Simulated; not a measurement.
Single-point calculation of CaCd$_{2}$As$_{2}$

The run: single-point calculation of CaCd$_{2}$As$_{2}$ (5 atoms in the cell). Method and program: DFT r2SCAN, scalar-relativistic, plane waves, PAW, no spin polarisation.

The structure derives from an entry of the Crystallography Open Database. It belongs to a series of runs on one base structure; here: band edges sought over the zone. Figures and captions count atoms from 1; the log counts them from 0 in places.

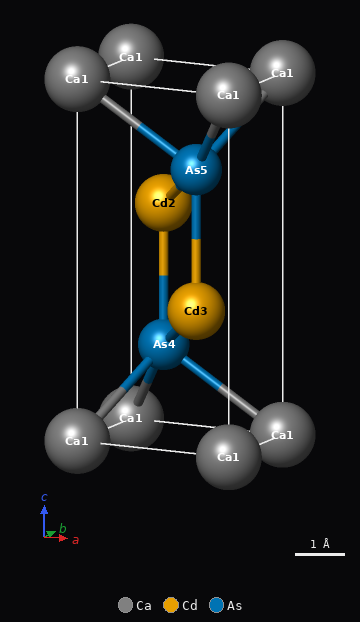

Figure 1. The structure (ball-and-stick view of the cell of the calculation, seen slightly off an axis; atoms are numbered from 1 in the order of the input). An atom can appear more than once, as a periodic image.

### Results in brief

| quantity | value |
| --- | --- |
| outcome | converged |
| space group (tolerance 0.01 Å) | P-3m1 (164) |
| electrons treated | 80 |
| free energy | −28090.8694 eV |
| Fermi energy | 10.190 eV |
| gap on the k-point mesh | 0.61 eV |
| gap on the band path | 0.61 eV |
| pressure | −0.98 GPa |
| largest force (length of the vector) | 0.001 eV/Å |
| hardware | 1 thread of Arm Neoverse V1, 24 GiB of memory available, shared host |
| wall time | 39 s |
| peak memory | 0.7 GiB |

### Input
```yaml
crystal:
  lattice:
    - [4.3758597463, 0.0, 0.0]
    - [-2.1879298732, 3.7896057037, 0.0]
    - [0.0, 0.0, 7.4820906433]
  atoms:
    - { symbol: Ca, position: [0.0, 0.0, 0.0] }
    - { symbol: Cd, position: [0.3333333338, 0.6666666662, 0.6315583857] }
    - { symbol: Cd, position: [0.6666666662, 0.3333333338, 0.3684416143] }
    - { symbol: As, position: [0.3333333329, 0.6666666671, 0.2406515491] }
    - { symbol: As, position: [0.6666666671, 0.3333333329, 0.7593484509] }
basis:
  ecutwfc: 500
kpoints:
  mp_grid: { grid: [6, 6, 4] }
  band_path: { path: [VBM, CBM], npoints: 2 }
hamiltonian:
  xc: r2scan
scf:
  occupations: { method: gaussian, width: 0.02 }
output:
  forces: true
  stress: true
  eigenvalues: true
checkpoint:
  read: start.run
  write: ck
  compress: false
  write_wavefunctions: false
  write_every: 100000
```

Run as:
```bash
dft run input.yaml --threads 1 --pin off --max-ram 2560MiB --backend cpu --events-out ev --progress --plain --runs-dir out
```

### Output
```
Engine: dft, aarch64-unknown-linux-gnu
Pseudopotentials: kind: paw
Pseudopotential: Ca, paw, valence charge 10, recommended cutoff 500 eV (meta_gga), Ca.paw
Pseudopotential: Cd, paw, valence charge 20, recommended cutoff 500 eV (meta_gga), Cd.paw
Pseudopotential: As, paw, valence charge 15, recommended cutoff 500 eV (meta_gga), As.paw
Functional definition: r2SCAN
  parameter k0 = 0.174
  parameter k1 = 0.065
  parameter a1 = 4.9479
  exchange = r2scan_x(k0 = k0, k1 = k1, a1 = a1)
  correlation = r2scan_c
Crystal: 5 atoms, lattice volume = 124.074 Å³
Basis set: ecut = 500 eV, 3117 PW (Γ), exchange–correlation on 128×128×240 points (64 copies of the dense FFT grid, shifted against one another)
Bands: 48, of which v1, the nominal top of the filled ones, is band 40 counted from 1 (39 counted from 0)
Symmetry: 12 space group operations
Space group: P-3m1 (ITA 164), of the structure as read, at distance tolerance 5.0e-5 Å
k-points: 24 of 144
Non-local potential: Ca, projectors of the file, l = 0: 3, l = 1: 2, l = 2: 2
Non-local potential: Cd, projectors of the file, l = 0: 3, l = 1: 2, l = 2: 2, l = 3: 1
Non-local potential: As, projectors of the file, l = 0: 2, l = 1: 2, l = 2: 3, l = 3: 1
PAW form: soft (Blöchl's): semilocal exchange-correlation on the pseudo side does not see the compensation charge
PAW frozen core: Ca, regenerated for the run's functional (the file was generated under x = pbe(κ = 0.804, μ = 0.2195149727645171), c = pbe(β = 0.06672455060314922))
PAW frozen core: Cd, regenerated for the run's functional (the file was generated under x = pbe(κ = 0.804, μ = 0.2195149727645171), c = pbe(β = 0.06672455060314922))
PAW frozen core: As, regenerated for the run's functional (the file was generated under x = pbe(κ = 0.804, μ = 0.2195149727645171), c = pbe(β = 0.06672455060314922))
PAW one-centre angular grid: Ca, 302 points (default); XC on 160 Gauss nodes
PAW one-centre angular grid: Cd, 590 points (default); XC on 160 Gauss nodes
PAW one-centre angular grid: As, 590 points (default); XC on 160 Gauss nodes
Initial density: read from a saved state, or passed on in memory by an earlier SCF of this step, an earlier step, the calling program or the single point that the run made first
Initial wavefunctions: pseudopotential atomic-orbital guess
Functional: x = r2scan, c = r2scan; τ floored in thin density (d = 2e-4 eV/Å³)
iter 1 solved again at ethr=4.23e-8 eV; its pass at ethr=3.10e-3 eV (dr2=3.39e-5 eV) is discarded
SCF iter   1: F=—  HF=-28090.869365 eV  |F-HF|=—  |Δ(HF+E_count)|=         —  Δρ=2.26e-7  dr2=3.72e-11  dr2_τ=5.70e-12  ethr=4.23e-8  ⟨swp⟩=3.1  Hψ=7806  notcnv=0
eigensolver tolerance schedule: the retry pair's looser diagonalisation over-reported the residual by 910452.05 of it (diagonalisation noise at an unbounded share of the residual, at the tolerance the schedule requests for it); recorded, not acted on — ethr = c·dr2/N_el stays at c = 1.0e-1
preconditioner: auto → Resta (q_TF=auto, 2.536 Å⁻¹)  ε∞=4.5  [insulator: Δε(μ)=0.607 eV  Ē_g=10.693 eV  σ=0.020 eV  W_gap=1.00  n_scr=36 (ndim 8)  ℏωp=20.0 eV  f_vac=0.041  D(μ)=0.00/eV (n_scr^D=0)  ε∞_Penn≈4.5]
SCF iter   2: F=-28090.869365 eV  HF=-28090.869365 eV  |F-HF|=1.46e-11  |Δ(HF+E_count)|=   8.36e-9  Δρ=1.38e-7  dr2=1.60e-11  dr2_τ=4.25e-12  ethr=1.00e-12  ⟨swp⟩=6.3  Hψ=4355  notcnv=0
SCF 1 converged in 2 iterations: F = -28090.869365 eV  dr2 = 1.60e-11
  greatest PAW one-centre occupation: 1.001 electrons in one spin orbital (limit 2), on the Cd atom at site 2 (counted from 0), in its partial waves of l = 1
NSCF: frozen V_eff on 34 k-points
NSCF: frozen V_eff on 34 k-points
NSCF: frozen V_eff on 12 k-points
NSCF: frozen V_eff on 4 k-points
NSCF: frozen V_eff on 4 k-points
NSCF: frozen V_eff on 4 k-points
NSCF: frozen V_eff on 4 k-points
NSCF: frozen V_eff on 4 k-points
NSCF: frozen V_eff on 4 k-points
NSCF: frozen V_eff on 3 k-points
SCF converged after 2 iterations
Free energy (F): -28090.869365 eV
Harris-Foulkes:  -28090.869365 eV  (|F-HF|=1.46e-11)
Internal energy: -28090.869365 eV  (E = F + TS)
E sigma→0 (E₀):  -28090.869365 eV
Fermi energy:    10.189771 eV
--- Per-component energies (eV) ---
  E_band       = -1612.971744
  E_kinetic    = 1494.701503
  E_local      = -12002.740168  (includes V_loc(G=0)·N_el)
  E_nonlocal   = -1209.202135
  E_hartree    = 5823.663930
  E_xc         = -623.052364
  E_vxc        = -855.992695  (∫ρ·V_xc dr)
  E_paw        = -12770.483171  (= ΣΔE_a)
  E_vpaw       = -742.229763  (= ΣTr[D̂ρ^β])
  E_aug_tail   = -0.000006  (compensation charges beyond the density's cutoff)
  E_vtau       = 55.163337  (kinetic-family band-sum trace: ∫τ·v_τ [+ j·A + Jᵃ·Aᵃ] dr)
  E_ewald      = -8799.491931
  E_core_change = -4.265022  (= ΣΔE_core)
  E_smearing   = -0.000000  (= −TS)
  E_closure    = -0.000000  (closes the sum)
  Σ components = -28090.869365   (vs F -28090.869365, Δ=0.00e0)
--- Forces (eV/Å), atoms counted from 1 ---
  atom   1  Ca    -0.00000000     0.00000000     0.00000000
  atom   2  Cd    -0.00000000     0.00000000    -0.00082161
  atom   3  Cd     0.00000000    -0.00000000     0.00082161
  atom   4  As    -0.00000000     0.00000000    -0.00058435
  atom   5  As     0.00000000    -0.00000000     0.00058435
  max |Σ_I F_I| component: 4.05e-18 eV/Å
--- Stress (GPa, compression-positive) ---
        0.014710      -0.000000       0.000000
       -0.000000       0.014710      -0.000000
        0.000000      -0.000000      -2.956095
  P = ⅓ Tr σ = -0.9756 GPa (-9.756 kbar)
--- Band table (eV; the first three rows and the last of 24) ---
  k-point 0: bands = ["-95.7071", "-95.7062", "-55.8675", "-55.8606", "-55.8550", "-55.8550", "-55.8494", "-55.8494", "-33.1820", "-25.6828", "-25.6828", "-25.6827", "-25.6827", "-25.6823", "-25.6823", "-25.6698", "-25.6698", "-25.6697", "-25.6697", "-13.3261", "-13.2828", "-13.2828", "-1.9218", "-1.3992", "0.5435", "0.5435", "0.5781", "0.5781", "0.8734", "0.8734", "1.0280", "1.0338", "1.1776", "1.1776", "4.7784", "8.7667", "8.7667", "9.5322", "9.8860", "9.8860", "10.4931", "11.1664", "12.4184", "12.9083", "12.9083", "13.7105", "13.7105", "14.9719"]
  k-point 1: bands = ["-95.7071", "-95.7062", "-55.8675", "-55.8606", "-55.8550", "-55.8550", "-55.8494", "-55.8494", "-33.1820", "-25.6828", "-25.6828", "-25.6827", "-25.6827", "-25.6823", "-25.6822", "-25.6698", "-25.6698", "-25.6697", "-25.6697", "-13.3261", "-13.2828", "-13.2828", "-1.8424", "-1.4697", "0.5415", "0.5415", "0.5790", "0.5790", "0.8756", "0.8756", "0.9099", "1.0478", "1.1763", "1.1763", "5.1634", "8.4739", "8.8862", "8.8862", "9.6804", "9.6804", "10.9947", "11.6017", "12.7096", "12.9666", "12.9666", "13.8877", "13.8877", "15.0167"]
  k-point 2: bands = ["-95.7071", "-95.7062", "-55.8675", "-55.8606", "-55.8550", "-55.8550", "-55.8494", "-55.8494", "-33.1820", "-25.6828", "-25.6828", "-25.6827", "-25.6827", "-25.6823", "-25.6822", "-25.6698", "-25.6698", "-25.6697", "-25.6697", "-13.3262", "-13.2828", "-13.2828", "-1.6549", "-1.6488", "0.5395", "0.5395", "0.5799", "0.5799", "0.8148", "0.8777", "0.8777", "1.0478", "1.1749", "1.1749", "5.6812", "7.6604", "9.1207", "9.1207", "9.3681", "9.3681", "11.0609", "11.8795", "12.9675", "12.9675", "13.8474", "13.9824", "14.4438", "14.4438"]
  k-point 23: bands = ["-95.7067", "-95.7067", "-55.8652", "-55.8652", "-55.8559", "-55.8512", "-55.8512", "-55.8488", "-33.1797", "-25.6829", "-25.6829", "-25.6827", "-25.6825", "-25.6820", "-25.6820", "-25.6696", "-25.6696", "-25.6695", "-25.6695", "-13.3140", "-13.3120", "-13.3120", "-1.2935", "-1.2935", "0.6054", "0.7486", "0.7791", "0.7791", "0.8525", "0.9440", "0.9440", "1.0873", "1.5787", "1.5787", "5.1652", "5.1652", "6.4934", "7.1582", "8.1656", "8.1656", "11.8957", "11.8957", "13.6394", "14.0388", "14.0839", "14.0839", "14.8041", "14.8041"]
```
